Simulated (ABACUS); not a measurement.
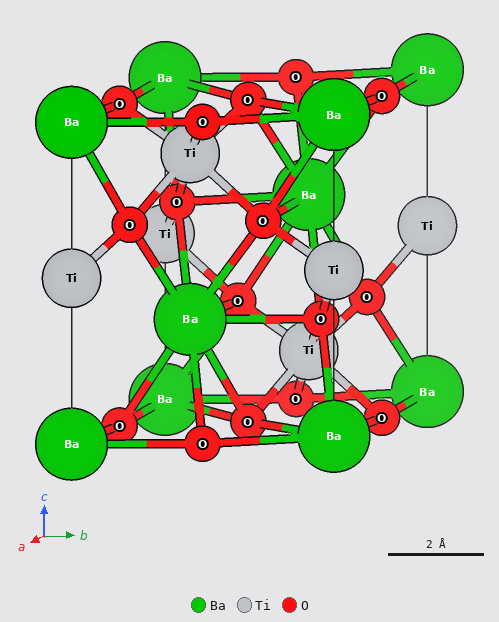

**Figure 1.** The structure as given in the input (ball-and-stick view of the cell 3 times as large as that of the calculation, set on its symmetry axes, seen slightly off an axis). An atom can appear more than once, as a periodic image.

## BaTiO3: band-structure run (part 1 of 2)

System: BaTiO3 (R3m, 5 atoms in the cell).
Method: Kohn-Sham DFT of a periodic cell, r2SCAN, SG15 ONCV 1.2 PBE, no spin polarisation (ABACUS 3.10.1).

The structure derives from an entry of the Crystallography Open Database.

### Input file
```python
"""ABACUS run from a structure file: ASE reads it, the script writes STRU, KPT and INPUT."""
import re
import subprocess
from ase.io import read
from ase.units import Bohr

atoms = read("BaTiO3.cif")
atoms = atoms[(-atoms.numbers).argsort(kind="stable")]  # ABACUS lists atoms element by element
pseudo = {'Ba': 'Ba_ONCV_PBE-1.2.upf', 'Ti': 'Ti_ONCV_PBE-1.2.upf', 'O': 'O_ONCV_PBE-1.2.upf'}
orbital = {}
magmoms = None
kmesh = [4, 4, 4]
params = {
    'suffix': 'BaTiO3',
    'calculation': 'scf',
    'basis_type': 'pw',
    'pseudo_dir': './',
    'symmetry': 1,
    'dft_functional': 'MGGA_X_R2SCAN+MGGA_C_R2SCAN',
    'ecutwfc': 97,
    'pseudo_rcut': 7,
    'nspin': 1,
    'nbands': 30,
    'ks_solver': 'dav',
    'smearing_method': 'fd',
    'smearing_sigma': 0.00367493,
    'scf_thr': 1e-08,
    'scf_nmax': 100,
    'mixing_type': 'broyden',
    'mixing_beta': 0.7,
    'cal_force': 1,
    'cal_stress': 1,
    'mixing_tau': 1,
    'out_chg': 1,
    'kpar': 4,
}

symbols = atoms.get_chemical_symbols()
elements = list(dict.fromkeys(symbols))
lines = ["ATOMIC_SPECIES"] + [f"{e} {atoms.get_masses()[symbols.index(e)]:.4f} {pseudo[e]}" for e in elements]
if orbital:
    lines += ["", "NUMERICAL_ORBITAL"] + [orbital[e] for e in elements]
lines += ["", "LATTICE_CONSTANT", f"{1 / Bohr:.10f}", "", "LATTICE_VECTORS"]
lines += [" ".join(f"{x:.10f}" for x in v) for v in atoms.cell]
lines += ["", "ATOMIC_POSITIONS", "Direct"]
for e in elements:
    lines += ["", e, "0.0", str(symbols.count(e))]
    for i, p in enumerate(atoms.get_scaled_positions(wrap=False)):
        if symbols[i] == e:
            mag = "" if magmoms is None else " mag " + " ".join(str(x) for x in (magmoms[i] if isinstance(magmoms[i], list) else [magmoms[i]]))
            lines.append(" ".join(f"{x:.10f}" for x in p) + " 1 1 1" + mag)
open("STRU", "w").write("\n".join(lines) + "\n")
open("KPT", "w").write("K_POINTS\n0\nGamma\n%d %d %d 0 0 0\n" % tuple(kmesh))
open("INPUT", "w").write("INPUT_PARAMETERS\n" + "".join(f"{k:<20s}{v}\n" for k, v in params.items()))

done = subprocess.run(['mpirun', '-np', '4', 'abacus'])
if done.returncode:
    raise SystemExit(done.returncode)
log = open("OUT.BaTiO3/running_scf.log").read()
print("final energy (eV):", re.findall(r"FINAL_ETOT_IS (\S+)", log))
```

### File BaTiO3.cif
```
data_BaTiO3
_cell_length_a 4.00420000
_cell_length_b 4.00420000
_cell_length_c 4.00420000
_cell_angle_alpha 89.83700000
_cell_angle_beta 89.83700000
_cell_angle_gamma 89.83700000
_space_group_name_H-M_alt 'P1'
_space_group_name_Hall 'P 1'
_space_group_IT_number 1
loop_
_space_group_symop_operation_xyz
'x,y,z'
loop_
_atom_site_label
_atom_site_type_symbol
_atom_site_symmetry_multiplicity
_atom_site_Wyckoff_symbol
_atom_site_fract_x
_atom_site_fract_y
_atom_site_fract_z
_atom_site_occupancy
Ba1 Ba 1 a 0.0000000000 0.0000000000 0.0000000000 1
Ti1 Ti 1 a 0.4845000000 0.4845000000 0.4845000000 1
O1 O 1 a 0.5086000000 0.0175000000 0.5086000000 1
O2 O 1 a 0.0175000000 0.5086000000 0.5086000000 1
O3 O 1 a 0.5086000000 0.5086000000 0.0175000000 1
```

### File INPUT
```
INPUT_PARAMETERS
suffix              BaTiO3
calculation         scf
basis_type          pw
pseudo_dir          ./
symmetry            1
dft_functional      MGGA_X_R2SCAN+MGGA_C_R2SCAN
ecutwfc             97
pseudo_rcut         7
nspin               1
nbands              30
ks_solver           dav
smearing_method     fd
smearing_sigma      0.00367493
scf_thr             1e-08
scf_nmax            100
mixing_type         broyden
mixing_beta         0.7
cal_force           1
cal_stress          1
mixing_tau          1
out_chg             1
kpar                4
```

### File STRU
```
ATOMIC_SPECIES
Ba 137.3270 Ba_ONCV_PBE-1.2.upf
Ti 47.8670 Ti_ONCV_PBE-1.2.upf
O 15.9990 O_ONCV_PBE-1.2.upf

LATTICE_CONSTANT
1.8897261258

LATTICE_VECTORS
4.0042000000 0.0000000000 0.0000000000
0.0113914799 4.0041837963 0.0000000000
0.0113914799 0.0113591184 4.0041676844

ATOMIC_POSITIONS
Direct

Ba
0.0
1
0.0000000000 0.0000000000 0.0000000000 1 1 1

Ti
0.0
1
0.4845000000 0.4845000000 0.4845000000 1 1 1

O
0.0
3
0.5086000000 0.0175000000 0.5086000000 1 1 1
0.0175000000 0.5086000000 0.5086000000 1 1 1
0.5086000000 0.5086000000 0.0175000000 1 1 1
```

### File KPT
```
K_POINTS
0
Gamma
4 4 4 0 0 0
```

Run on 4 threads of Intel Xeon @ 2.50GHz (Skylake/Cascade Lake), 32 GiB of memory available, shared host.

Run as:
```bash
OMP_NUM_THREADS=1 python run_abacus.py > log
```

### Log
```
ABACUS v3.10.1

               Atomic-orbital Based Ab-initio Computation at UStc

 ------------------------------------------------------------------------------------

 READING GENERAL INFORMATION
                           global_out_dir = OUT.BaTiO3/
                           global_in_card = INPUT
                               pseudo_dir = ./
                              orbital_dir =
                                    DSIZE = 4
                                    GSIZE = 1

 READING UNITCELL INFORMATION
                                    ntype = 3
                  lattice constant (Bohr) = 1.88973
              lattice constant (Angstrom) = 1

 READING ATOM TYPE 1
                               atom label = Ba
                      L=0, number of zeta = 1
                      L=1, number of zeta = 1
                      L=2, number of zeta = 1
             number of atom for this type = 1

 READING ATOM TYPE 2
                               atom label = Ti
                      L=0, number of zeta = 1
                      L=1, number of zeta = 1
                      L=2, number of zeta = 1
             number of atom for this type = 1

 READING ATOM TYPE 3
                               atom label = O
                      L=0, number of zeta = 1
                      L=1, number of zeta = 1
                      L=2, number of zeta = 1
             number of atom for this type = 3

                        TOTAL ATOM NUMBER = 5
DIRECT COORDINATES
    atom                   x                   y                   z     mag                  vx                  vy                  vz
taud_Ba1            0.0000000000        0.0000000000        0.0000000000  0.0000        0.0000000000        0.0000000000        0.0000000000
taud_Ti1            0.4845000000        0.4845000000        0.4845000000  0.0000        0.0000000000        0.0000000000        0.0000000000
taud_O1            0.5086000000        0.0175000000        0.5086000000  0.0000        0.0000000000        0.0000000000        0.0000000000
taud_O2            0.0175000000        0.5086000000        0.5086000000  0.0000        0.0000000000        0.0000000000        0.0000000000
taud_O3            0.5086000000        0.5086000000        0.0175000000  0.0000        0.0000000000        0.0000000000        0.0000000000

                          Volume (Bohr^3) = 433.25
                             Volume (A^3) = 64.201

 Lattice vectors: (Cartesian coordinate: in unit of a_0)
              +4.0042                  +0                  +0
           +0.0113915            +4.00418                  +0
           +0.0113915          +0.0113591            +4.00417
 Reciprocal vectors: (Cartesian coordinate: in unit of 2 pi/a_0)
            +0.249738        -0.000710478        -0.000708465
                   -0           +0.249739        -0.000708465
                   +0                  -0            +0.24974
 The esolver type has been set to : ksdft_pw

                PAO radial cut off (Bohr) = 7

 Read in pseudopotential file is Ba_ONCV_PBE-1.2.upf
                     pseudopotential type = NC
          exchange-correlation functional = PBE
                 nonlocal core correction = 0
                        valence electrons = 10
                                     lmax = 3
                           number of zeta = 0
                     number of projectors = 8
                           L of projector = 0
                           L of projector = 0
                           L of projector = 1
                           L of projector = 1
                           L of projector = 2
                           L of projector = 2
                           L of projector = 3
                           L of projector = 3
 XC functional updated to : MGGA_X_R2SCAN+MGGA_C_R2SCAN
          exchange-correlation functional = MGGA_X_R2SCAN+MGGA_C_R2SCAN
                PAO radial cut off (Bohr) = 7

 Read in pseudopotential file is Ti_ONCV_PBE-1.2.upf
                     pseudopotential type = NC
          exchange-correlation functional = PBE
                 nonlocal core correction = 0
                        valence electrons = 12
                                     lmax = 2
                           number of zeta = 0
                     number of projectors = 6
                           L of projector = 0
                           L of projector = 0
                           L of projector = 1
                           L of projector = 1
                           L of projector = 2
                           L of projector = 2
 XC functional updated to : MGGA_X_R2SCAN+MGGA_C_R2SCAN
          exchange-correlation functional = MGGA_X_R2SCAN+MGGA_C_R2SCAN
                PAO radial cut off (Bohr) = 7

 Read in pseudopotential file is O_ONCV_PBE-1.2.upf
                     pseudopotential type = NC
          exchange-correlation functional = PBE
                 nonlocal core correction = 0
                        valence electrons = 6
                                     lmax = 1
                           number of zeta = 0
                     number of projectors = 4
                           L of projector = 0
                           L of projector = 0
                           L of projector = 1
                           L of projector = 1
 XC functional updated to : MGGA_X_R2SCAN+MGGA_C_R2SCAN
          exchange-correlation functional = MGGA_X_R2SCAN+MGGA_C_R2SCAN
     initial pseudo atomic orbital number = 0

 SETUP THE ELECTRONS NUMBER
            electron number of element Ba = 10
      total electron number of element Ba = 10
            electron number of element Ti = 12
      total electron number of element Ti = 12
             electron number of element O = 6
       total electron number of element O = 18
            AUTOSET number of electrons:  = 40
                           occupied bands = 20
                                   NBANDS = 30
                                   NLOCAL = 45

%%%%%%%%%%%%%%%%%%%%%%%%%%%%%%%%%%%%%%%%%%%%%%%%%%%%%%%%%%%%%%%%%%%%%%%%%%%%%%%%%%%%%%%%%%%%%%%%%%%%%%%%%%
 Warning: the number of valence electrons in pseudopotential > 2 for Ba: [Xe] 6s2
 Warning: the number of valence electrons in pseudopotential > 4 for Ti: [Ar] 3d2 4s2
 Pseudopotentials with additional electrons can yield (more) accurate outcomes, but may be less efficient.
 If you're confident that your chosen pseudopotential is appropriate, you can safely ignore this warning.
%%%%%%%%%%%%%%%%%%%%%%%%%%%%%%%%%%%%%%%%%%%%%%%%%%%%%%%%%%%%%%%%%%%%%%%%%%%%%%%%%%%%%%%%%%%%%%%%%%%%%%%%%%

 SETUP THE PLANE WAVE BASIS
 energy cutoff for charge/potential (unit:Ry) = 388
            fft grid for charge/potential = [ 48, 48, 48 ]
                        fft grid division = [ 1, 1, 1 ]
        big fft grid for charge/potential = [ 48, 48, 48 ]
                                     nbxx = 110592
                                     nrxx = 110592

 SETUP PLANE WAVES FOR CHARGE/POTENTIAL
                    number of plane waves = 55875
                         number of sticks = 1761

 PARALLEL PW FOR CHARGE/POTENTIAL
     PROC   COLUMNS(POT)             PW
        1           1761          55875
 --------------- sum -------------------
        1           1761          55875
                            number of |g| = 3671
                                  max |g| = 35.0968
                                  min |g| = 0

----------- Double Check Mixing Parameters Begin ------------
mixing_type: broyden
mixing_beta: 0.7
mixing_gg0: 1
mixing_gg0_min: 0.1
mixing_ndim: 8
----------- Double Check Mixing Parameters End ------------

 LATTICE VECTORS: (CARTESIAN COORDINATE: IN UNIT OF A0)
              +4.0042                  +0                  +0
           +0.0113915            +4.00418                  +0
           +0.0113915          +0.0113591            +4.00417
                       right hand lattice = 1
                                   NORM_A = 4.0042
                                   NORM_B = 4.0042
                                   NORM_C = 4.0042
                           ALPHA (DEGREE) = 89.837
                           BETA  (DEGREE) = 89.837
                           GAMMA (DEGREE) = 89.837

 The lattice vectors have been changed (STRU_SIMPLE.cif)

(for optimal symmetric configuration:)
                             BRAVAIS TYPE = 7
                     BRAVAIS LATTICE NAME = 07. Rhombohedral (Trigonal) cell
                                    ibrav = 7
                                    IBRAV = 7
                                  BRAVAIS = TRIGONAL (RHOMBOEDRIC) CELL
                       LATTICE CONSTANT A = 4.0042
                               COS(ALPHA) = 0.00284488
Original cell was already a primitive cell.
                        ROTATION MATRICES = 12
              PURE POINT GROUP OPERATIONS = 6
                   SPACE GROUP OPERATIONS = 6
                                       C2 = 0
                                       C3 = 2
                                       C4 = 0
                                       C6 = 0
                                       S1 = 3
                                       S3 = 0
                                       S4 = 0
                                       S6 = 0
                              POINT GROUP = C_3v
                                       C2 = 0
                                       C3 = 2
                                       C4 = 0
                                       C6 = 0
                                       S1 = 3
                                       S3 = 0
                                       S4 = 0
                                       S6 = 0
               POINT GROUP IN SPACE GROUP = C_3v

 SETUP K-POINTS
                                    nspin = 1
                   Input type of k points = Monkhorst-Pack(Gamma)
                                   nkstot = 64
                       right hand lattice = 1
(for reciprocal lattice: )
                             BRAVAIS TYPE = 7
                     BRAVAIS LATTICE NAME = 07. Rhombohedral (Trigonal) cell
                                    ibrav = 7
                       right hand lattice = 1
(for k-lattice: )
                             BRAVAIS TYPE = 7
                     BRAVAIS LATTICE NAME = 07. Rhombohedral (Trigonal) cell
                                    ibrav = 7
                       right hand lattice = 1
                        ROTATION MATRICES = 12
                               nkstot_ibz = 13
K-POINTS REDUCTION ACCORDING TO SYMMETRY
     IBZ    DIRECT_X    DIRECT_Y    DIRECT_Z  WEIGHT  ibz2bz
       1  0.00000000  0.00000000  0.00000000  0.0156       0
       2  0.25000000  0.00000000  0.00000000  0.0938       1
       3  0.50000000  0.00000000  0.00000000  0.0469       2
       4  0.25000000  0.25000000  0.00000000  0.0938       5
       5  0.50000000  0.25000000  0.00000000  0.1875       6
       6 -0.25000000  0.25000000  0.00000000  0.0938       7
       7  0.50000000  0.50000000  0.00000000  0.0469      10
       8  0.25000000  0.25000000  0.25000000  0.0312      21
       9  0.50000000  0.25000000  0.25000000  0.0938      22
      10  0.25000000  0.25000000 -0.25000000  0.0938      23
      11  0.50000000  0.50000000  0.25000000  0.0938      26
      12  0.50000000  0.25000000 -0.25000000  0.0938      27
      13  0.50000000  0.50000000  0.50000000  0.0156      42

                               nkstot now = 13
[... K-POINTS DIRECT COORDINATES: 13 rows ...]

           k-point number in this process = 4
       minimum distributed K point number = 3
[... stars of the k points ...]
```
